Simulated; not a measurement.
## Run report: Ti2InC, single-point calculation

The run: single-point calculation of Ti2InC (8 atoms in the cell). Method and program: DFT, PBE, plane waves, PAW, no spin polarisation.

The structure derives from a Materials Project entry. Figures and captions count atoms from 1; the log counts them from 0 in places.

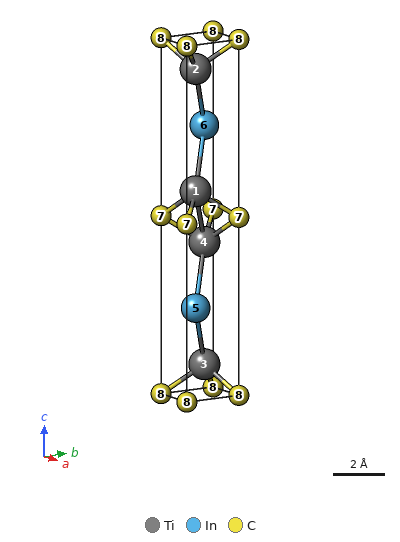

*The structure (ball-and-stick view of the cell of the calculation, seen slightly off an axis; atoms are numbered from 1 in the order of the input).*

### Input
```yaml
crystal:
  lattice:
    - [3.1443167041, 0.0, 0.0]
    - [-1.572158352, 2.7230581433, 0.0]
    - [0.0, 0.0, 14.2215326059]
  atoms:
    - { symbol: Ti, position: [0.6666666667, 0.3333333333, 0.5781633072] }
    - { symbol: Ti, position: [0.6666666667, 0.3333333333, 0.9218366928] }
    - { symbol: Ti, position: [0.3333333333, 0.6666666667, 0.0781633072] }
    - { symbol: Ti, position: [0.3333333333, 0.6666666667, 0.4218366928] }
    - { symbol: In, position: [0.6666666667, 0.3333333333, 0.25] }
    - { symbol: In, position: [0.3333333333, 0.6666666667, 0.75] }
    - { symbol: C, position: [0.0, 0.0, 0.5] }
    - { symbol: C, position: [0.0, 0.0, 0.0] }
basis:
  ecutwfc: 420
kpoints:
  mp_grid: { grid: [6, 6, 1] }
  band_path:
    path:
      - [[0.0, 0.0, 0.0], [0.5, 0.0, 0.0], [0.33333333, 0.33333333, 0.0], [0.0, 0.0, 0.0], [0.0, 0.0, 0.5], [0.5, 0.0, 0.5], [0.33333333, 0.33333333, 0.5], [0.0, 0.0, 0.5]]
      - [[0.5, 0.0, 0.5], [0.5, 0.0, 0.0]]
      - [[0.33333333, 0.33333333, 0.5], [0.33333333, 0.33333333, 0.0]]
    npoints: 14
hamiltonian:
  xc: pbe
scf:
  occupations: { method: fermi_dirac, width: 0.15 }
  n_extra_bands: 20
output:
  forces: true
  stress: true
  eigenvalues: true
  populations: true
  dos: { projected: true, de: 0.02, nscf_kmesh: { grid: [9, 9, 2] } }
  bader: true
  write_density: true
  write_potential: true
  elf: true
  volumetric_format: npy
```

Launch command:
```bash
dft run input.yaml --threads 1 --pin off --max-ram 2560MiB --backend cpu --events-out ev --progress --plain --runs-dir out
```

### Output
```
scf.n_extra_bands = 20 over 41 filled bands (N_el = 82.0): the run solves 61 bands
Engine: dft, x86_64-unknown-linux-gnu
Pseudopotentials: kind: paw
Pseudopotential: Ti, paw, valence charge 12, recommended cutoff 420 eV (normal), Ti.paw
Pseudopotential: In, paw, valence charge 13, recommended cutoff 420 eV (normal), In.paw
Pseudopotential: C, paw, valence charge 4, recommended cutoff 420 eV (normal), C.paw
Functional definition: PBE
  parameter kappa = 0.804
  parameter beta = 0.06672455060314922
  exchange = pbe_x(kappa = kappa, mu = beta*pi^2/3)
  correlation = pbe_c(beta = beta)
Crystal: 8 atoms, lattice volume = 121.767 Å³
Basis set: ecut = 420 eV, 2351 PW (Γ), exchange–correlation on 48×48×192 points (8 copies of the dense FFT grid, shifted against one another)
Bands: 61, of which v1, the nominal top of the filled ones, is band 41 counted from 1 (40 counted from 0)
Symmetry: 24 space group operations
Space group: P63/mmc (ITA 194), of the structure as read, at distance tolerance 5.0e-5 Å
k-points: 7 of 36
Non-local potential: Ti, projectors of the file, l = 0: 3, l = 1: 2, l = 2: 3, l = 3: 1
Non-local potential: In, projectors of the file, l = 0: 2, l = 1: 2, l = 2: 2, l = 3: 2
Non-local potential: C, projectors of the file, l = 0: 2, l = 1: 2, l = 2: 1
PAW form: soft (Blöchl's): semilocal exchange-correlation on the pseudo side does not see the compensation charge
PAW one-centre angular grid: Ti, 590 points (default); XC on 64 Gauss nodes
PAW one-centre angular grid: In, 590 points (default); XC on 64 Gauss nodes
PAW one-centre angular grid: C, 110 points (default); XC on 64 Gauss nodes
Initial density: superposition of atomic densities (neutral atoms: chi_scale 0, normalization atom), corrected by the library's trained network
Initial wavefunctions: pseudopotential atomic-orbital guess
Functional: x = pbe(κ = 0.804, μ = 0.2195149727645171), c = pbe(β = 0.06672455060314922)
SCF iter   1: F=—  HF=-21701.866508 eV  |F-HF|=—  |Δ(HF+E_count)|=         —  Δρ=2.84e-3  dr2=1.69e-2  ethr=1.77e-3  ⟨swp⟩=5.7  Hψ=1774  notcnv=0  defer=4
preconditioner: auto → Kerker (q_TF=auto, 2.554 Å⁻¹)  [metal: Δε(μ)=0.109 eV  Ē_g=11.195 eV  σ=0.150 eV  W_gap=0.18  n_scr=40 (ndim 8)  ℏωp=23.8 eV  f_vac=0.000  D(μ)=3.28/eV (n_scr^D=8)]
SCF iter   2: F=—  HF=-21701.864670 eV  |F-HF|=—  |Δ(HF+E_count)|=   1.84e-3  Δρ=1.62e-3  dr2=7.31e-3  ethr=2.07e-5  ⟨swp⟩=1.0  Hψ=497  notcnv=0  defer=4
SCF iter   3: F=—  HF=-21701.863821 eV  |F-HF|=—  |Δ(HF+E_count)|=   8.49e-4  Δρ=2.45e-4  dr2=4.32e-4  ethr=8.91e-6  ⟨swp⟩=1.7  Hψ=439  notcnv=0  defer=4
SCF iter   4: F=—  HF=-21701.863760 eV  |F-HF|=—  |Δ(HF+E_count)|=   6.17e-5  Δρ=6.53e-5  dr2=2.37e-5  ethr=5.27e-7  ⟨swp⟩=2.0  Hψ=468  notcnv=0  defer=4
SCF iter   5: F=—  HF=-21701.863627 eV  |F-HF|=—  |Δ(HF+E_count)|=   1.33e-4  Δρ=2.39e-5  dr2=1.19e-6  ethr=2.89e-8  ⟨swp⟩=2.0  Hψ=467  notcnv=0  defer=4
SCF iter   6: F=-21701.863627 eV  HF=-21701.863627 eV  |F-HF|=3.40e-8  |Δ(HF+E_count)|=   7.92e-8  Δρ=5.33e-6  dr2=6.12e-8  ethr=1.22e-10  ⟨swp⟩=11.7  Hψ=2520  notcnv=0
SCF 1 converged in 6 iterations: F = -21701.863627 eV  dr2 = 6.12e-8
  greatest PAW one-centre occupation: 0.999 electrons in one spin orbital (limit 2), on the Ti atom at site 3 (counted from 0), in its partial waves of l = 0
NSCF: frozen V_eff on 129 k-points
NSCF: frozen V_eff on 24 k-points
SCF converged after 6 iterations
Free energy (F): -21701.863627 eV
Harris-Foulkes:  -21701.863627 eV  (|F-HF|=3.40e-8)
Internal energy: -21701.612399 eV  (E = F + TS)
E sigma→0 (E₀):  -21701.738013 eV
Entropy (-TS):   -0.251228 eV (-31.404 meV/atom)
Fermi energy:    13.119432 eV
--- Per-component energies (eV) ---
  E_band       = -563.945017
  E_kinetic    = 1756.347266
  E_local      = -5510.366294  (includes V_loc(G=0)·N_el)
  E_nonlocal   = 812.466174
  E_hartree    = 2243.548731
  E_xc         = -922.664344
  E_vxc        = -813.760837  (∫ρ·V_xc dr)
  E_paw        = -12693.403818  (= ΣΔE_a)
  E_vpaw       = -1295.738552  (= ΣTr[D̂ρ^β])
  E_aug_tail   = 0.000554  (compensation charges beyond the density's cutoff)
  E_ewald      = -7387.540667
  E_smearing   = -0.251228  (= −TS)
  E_closure    = 0.000000  (closes the sum)
  Σ components = -21701.863627   (vs F -21701.863627, Δ=0.00e0)
--- Forces (eV/Å), atoms counted from 1 ---
  atom   1  Ti     0.00000000    -0.00000000    -0.00014680
  atom   2  Ti     0.00000000    -0.00000000     0.00014680
  atom   3  Ti    -0.00000000     0.00000000    -0.00014680
  atom   4  Ti    -0.00000000     0.00000000     0.00014680
  atom   5  In     0.00000000    -0.00000000    -0.00000000
  atom   6  In    -0.00000000     0.00000000     0.00000000
  atom   7  C     -0.00000000    -0.00000000     0.00000000
  atom   8  C     -0.00000000    -0.00000000     0.00000000
  max |Σ_I F_I| component: 9.25e-17 eV/Å
--- Stress (GPa, compression-positive) ---
        0.000882      -0.000000      -0.000000
       -0.000000       0.000882       0.000000
       -0.000000       0.000000      -0.000031
  P = ⅓ Tr σ = 0.0006 GPa (0.006 kbar)
--- Band table (eV; the first three rows and the last of 7) ---
  k-point 0: bands = ["-43.6465", "-43.6464", "-43.5699", "-43.5698", "-20.1659", "-20.1645", "-19.7873", "-19.7857", "-19.7416", "-19.7416", "-19.7416", "-19.7416", "-19.6803", "-19.6803", "-19.6803", "-19.6803", "-1.1152", "-1.1131", "-1.0978", "-1.0978", "-1.0978", "-1.0978", "-0.7544", "-0.7544", "-0.7543", "-0.7543", "1.9162", "2.0041", "4.5635", "4.9566", "7.7749", "8.6704", "10.4997", "10.5259", "10.5259", "10.5393", "10.5393", "11.3328", "13.7510", "13.7510", "13.7519", "13.7519", "13.7972", "13.8940", "14.7278", "14.7278", "14.7880", "14.7880", "15.6193", "15.6193", "15.6242", "15.6242", "16.7731", "17.3105", "17.6523", "19.2016", "19.2016", "19.3321", "19.3321", "19.3672", "20.7283"]
  k-point 1: bands = ["-43.6335", "-43.6335", "-43.5659", "-43.5659", "-20.1450", "-20.1440", "-19.8599", "-19.8591", "-19.7690", "-19.7690", "-19.7554", "-19.7550", "-19.7326", "-19.7324", "-19.6852", "-19.6852", "-1.1562", "-1.1560", "-1.0077", "-1.0062", "-0.9856", "-0.9856", "-0.8393", "-0.8373", "-0.7714", "-0.7713", "2.2609", "2.3223", "5.1335", "5.4046", "8.3565", "9.1349", "9.5749", "9.9991", "10.5922", "10.6008", "11.2886", "11.5985", "13.1486", "13.1838", "13.6847", "13.9423", "13.9991", "14.0269", "14.1105", "14.5057", "14.7601", "14.8449", "15.7336", "15.7426", "15.7615", "15.9085", "17.0197", "17.9260", "18.3346", "18.5242", "18.9070", "19.1174", "19.2591", "20.2795", "20.6415"]
  k-point 2: bands = ["-43.6048", "-43.6048", "-43.5605", "-43.5605", "-20.1124", "-20.1122", "-20.0075", "-20.0069", "-19.8290", "-19.8284", "-19.8175", "-19.8174", "-19.7755", "-19.7753", "-19.7011", "-19.7010", "-1.2692", "-1.2691", "-0.9963", "-0.9942", "-0.8146", "-0.8141", "-0.8054", "-0.8053", "-0.7529", "-0.7529", "2.9371", "2.9531", "6.7887", "6.9669", "8.6771", "9.2075", "9.8443", "10.0886", "10.6031", "10.6136", "11.7085", "12.0844", "12.1689", "12.2429", "12.8417", "13.0649", "14.4772", "14.5756", "14.6746", "14.7046", "15.4652", "15.5070", "15.6876", "15.7978", "15.8395", "16.3365", "16.3974", "16.5028", "17.2412", "17.6699", "17.9158", "18.3586", "18.7069", "18.9078", "20.2353"]
  k-point 6: bands = ["-43.5699", "-43.5699", "-43.5699", "-43.5699", "-20.0365", "-20.0365", "-20.0363", "-20.0363", "-20.0034", "-20.0033", "-19.8290", "-19.8289", "-19.7797", "-19.7797", "-19.7795", "-19.7795", "-0.9703", "-0.9703", "-0.9696", "-0.9693", "-0.9482", "-0.9482", "-0.9295", "-0.9295", "-0.7630", "-0.7630", "3.3997", "3.4000", "9.3131", "9.3131", "9.3716", "9.3716", "10.3498", "10.4904", "10.4904", "10.5096", "11.5289", "12.2141", "12.2141", "12.2789", "12.3044", "12.3044", "12.9992", "14.3289", "14.4493", "14.4493", "14.9311", "14.9311", "15.1331", "15.9245", "15.9245", "16.0488", "16.0488", "16.2799", "17.3052", "17.3772", "17.3772", "17.6627", "18.2082", "18.3383", "19.0115"]
--- Löwdin populations: 8 sites ---
  site symbol       q [e]
     0     Ti     11.2500
     1     Ti     11.2500
     2     Ti     11.2500
     3     Ti     11.2500
     4     In     13.5063
     5     In     13.5063
     6      C      4.8343
     7      C      4.8343
  spilling = 0.003889 (of n_electrons = 82.000000)
--- Bader charges: 8 sites ---
  site symbol  charge [e]  shift [e]
     0     Ti      1.3791     0.0002
     1     Ti      1.3790     0.0002
     2     Ti      1.3791     0.0002
     3     Ti      1.3790     0.0002
     4     In     -0.7303     0.0002
     5     In     -0.7304     0.0002
     6      C     -2.0278     0.0005
     7      C     -2.0277     0.0005
  estimated error of the sums over rays = 6.1e-4 e
```

### Results in brief

```json
{"quantity": "outcome", "value": "converged"}
{"quantity": "space group (tolerance 0.01 Å)", "value": "P6₃/mmc (194)"}
{"quantity": "electrons treated", "value": "82"}
{"quantity": "free energy", "value": "−21701.8636 eV"}
{"quantity": "Fermi energy", "value": "13.119 eV"}
{"quantity": "gap on the k-point mesh", "value": "none (metallic)"}
{"quantity": "pressure", "value": "0.00 GPa"}
{"quantity": "largest force (length of the vector)", "value": "under 0.001 eV/Å"}
{"quantity": "hardware", "value": "1 thread of Intel Xeon @ 2.70GHz, 189 GiB of memory available, shared host"}
{"quantity": "wall time", "value": "2.1 min"}
{"quantity": "peak memory", "value": "0.71 GiB"}
```

### Remarks

These settings are looser than, or depart from, a standard set-up, so the numbers are not reference values for this system. Results for this metal are sensitive to the k-point mesh.
